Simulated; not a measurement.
**Single-point calculation, with input and output: TlBi$_{2}$ (part 1 of 2)**

The run: single-point calculation of TlBi$_{2}$ (3 atoms in the cell). Method and program: DFT, r2SCAN, plane waves, PAW, spin-polarised.

The structure derives from a Materials Project entry. Figures and captions count atoms from 1; the log counts them from 0 in places.

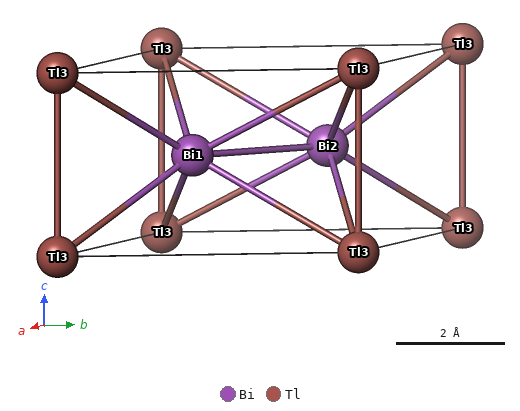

*The structure (ball-and-stick view of the cell of the calculation, seen at an oblique angle; atoms are numbered from 1 in the order of the input). An atom can appear more than once, as a periodic image.*

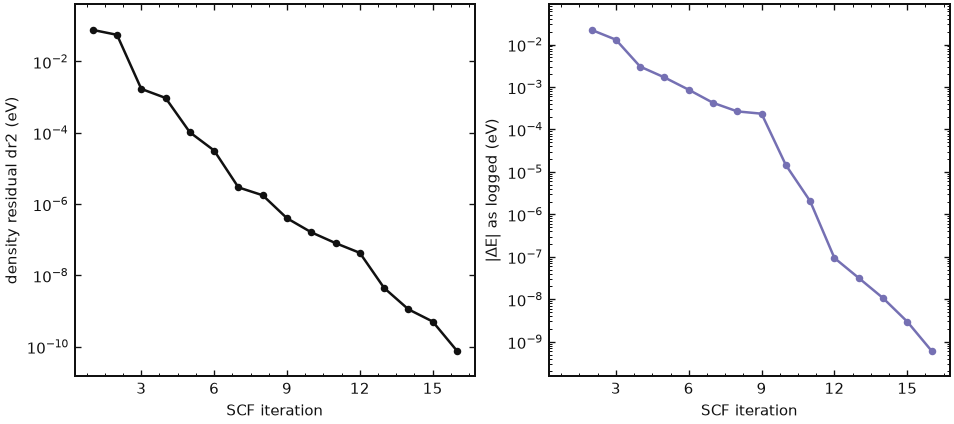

*Convergence of the self-consistent field: density residual dr2 and size of the energy change against the SCF iteration.*

The residual falls at every step.

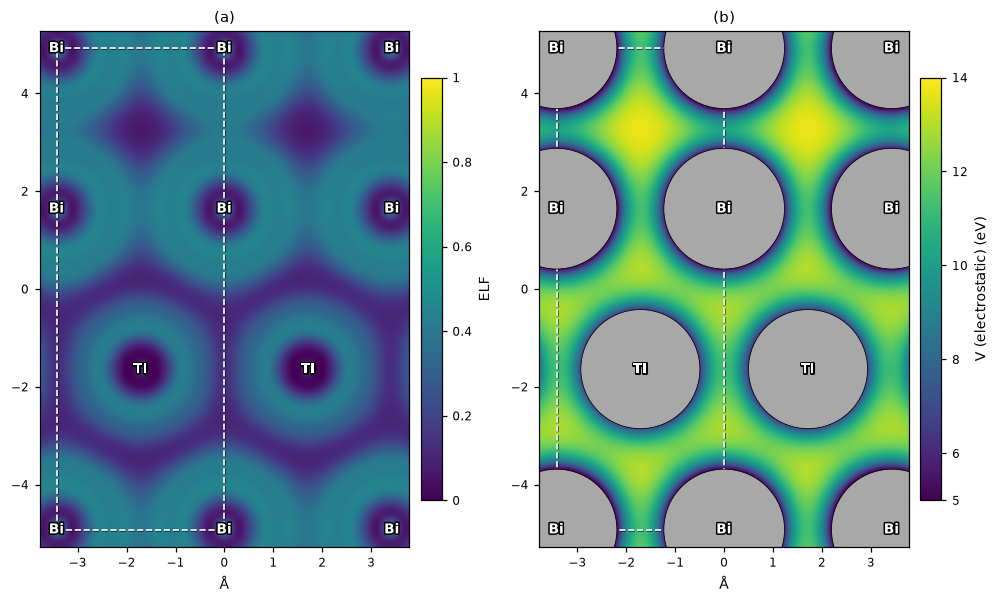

*(a) electron localisation function; (b) electrostatic potential (local pseudopotential plus Hartree) felt by an electron on the (110) plane of the conventional cell. Grey discs, where drawn, cover atomic cores.*

The section cuts through Bi and Tl sites. Bi–Bi (3.28 Å): the ELF is about 0.40 at the midpoint (nearly free electrons, as in a simple metal). Tl–Tl (3.43 Å): the ELF is about 0.15 at the midpoint (no shared electron pair). Tl–Bi (3.70 Å): the ELF is about 0.15 at the midpoint (no localised pair between them). Bi–Bi (3.43 Å): the ELF is about 0.40 at the midpoint, which marks metallic bonding. Outside the cores the potential energy rises away from the atoms and is highest about 2.4 Å from the nearest atoms; outside the discs it spans about 9 eV, and its zero is arbitrary. In a PAW calculation such maps are meaningful between the atoms, not at the nuclei.

These pictures come from the run below.

Input file
```yaml
crystal:
  lattice:
    - [5.682152795076, 2.886744440945e-11, 0.0]
    - [-2.841076397563, 4.920888668706, 0.0]
    - [0.0, 0.0, 3.4279529197]
  atoms:
    - { symbol: Bi, position: [0.6666666666667, 0.3333333333333, 0.5], spin: 0.2 }
    - { symbol: Bi, position: [0.3333333333333, 0.6666666666667, 0.5], spin: 0.2 }
    - { symbol: Tl, position: [0.0, 0.0, 0.0], spin: 0.2 }
basis:
  ecutwfc: 500
  ecutrho_ratio: 4
kpoints:
  mp_grid: { grid: [8, 8, 10], shift: [0.5, 0.5, 0.5] }
hamiltonian:
  xc: r2scan
scf:
  occupations: { method: gaussian, width: 0.05 }
output:
  forces: true
  stress: true
  write_density: true
  write_potential: true
  elf: true
  volumetric_format: npy
magnetization:
  spin_polarized: true
```

Launched with:
```bash
dft run input.yaml --threads 4 --pin off --max-ram 7168MiB --backend cpu --events-out ev --progress --plain --runs-dir out
```

Output
```
Warning: crystal.symmetry: narrowed to the stabiliser of the k-point mesh — unitary ops 24 → 8; excluded 16 operations that carry a point of the 8×8×10 mesh (shift [0.5, 0.5, 0.5]) off the mesh (the run samples exactly the mesh kpoints.mp_grid names, as under crystal.symmetry.detect: false, and its converged state has the mesh's symmetry, not the crystal's; ε∞, the Born charges and the force constants of a linear response (`dielectric:` by the response, `phonons.method: dfpt`) are averaged over those of the crystal's operations that the state keeps within a tolerance, where `mesh_tensors`, `unaveraged_element` or `gamma_mean_max_change_ev_ang2` stands beside them; a row that `dielectric.field_direction` solves alone is averaged likewise, with nothing beside; a Γ-centred mesh of equal divisions is mapped onto itself by every operation and keeps the whole group, as does a half-shifted one under kpoints.further_shifts: images)
Engine: dft, aarch64-unknown-linux-gnu
Pseudopotentials: kind: paw
Pseudopotential: Bi, paw, valence charge 15, recommended cutoff 500 eV (meta_gga), Bi.paw
Pseudopotential: Tl, paw, valence charge 13, recommended cutoff 500 eV (meta_gga), Tl.paw
Functional definition: r2SCAN
  parameter k0 = 0.174
  parameter k1 = 0.065
  parameter a1 = 4.9479
  exchange = r2scan_x(k0 = k0, k1 = k1, a1 = a1)
  correlation = r2scan_c
Crystal: 3 atoms, lattice volume = 95.850 Å³
Basis set: ecut = 500 eV, 2395 PW (Γ), exchange–correlation on 180×180×100 points (64 copies of the dense FFT grid, shifted against one another)
Bands: 27, of which v1, the nominal top of the filled ones, is band 22 counted from 1 (21 counted from 0)
Symmetry: 8 space group operations
k-points: 100 of 640
Non-local potential: Bi, projectors of the file, l = 0: 2, l = 1: 2, l = 2: 2, l = 3: 2
Non-local potential: Tl, projectors of the file, l = 0: 2, l = 1: 2, l = 2: 2, l = 3: 1
PAW form: soft (Blöchl's): semilocal exchange-correlation on the pseudo side does not see the compensation charge
PAW frozen core: Bi, regenerated for the run's functional (the file was generated under x = pbe(κ = 0.804, μ = 0.2195149727645171), c = pbe(β = 0.06672455060314922))
PAW frozen core: Tl, regenerated for the run's functional (the file was generated under x = pbe(κ = 0.804, μ = 0.2195149727645171), c = pbe(β = 0.06672455060314922))
PAW one-centre angular grid: Bi, 590 points (default); XC on 160 Gauss nodes
PAW one-centre angular grid: Tl, 590 points (default); XC on 160 Gauss nodes
Initial density: superposition of atomic densities (chi_scale 0.1, normalization cell)
Starting moments: Σ|m| = 0.6 μB on 3 of 3 sites
Initial wavefunctions: pseudopotential atomic-orbital guess
Functional: x = r2scan, c = r2scan; τ floored in thin density (d = 2e-4 eV/Å³)
iter 1 solved again at ethr=1.78e-4 eV; its pass at ethr=3.10e-3 eV (dr2=7.67e-2 eV) is discarded
```

The run behind this (3 atoms in its input) took 49 s (wall time) on 4 threads of Arm Neoverse V2, with a peak memory of 0.95 GiB. The host was shared with other jobs. The program was a development build.
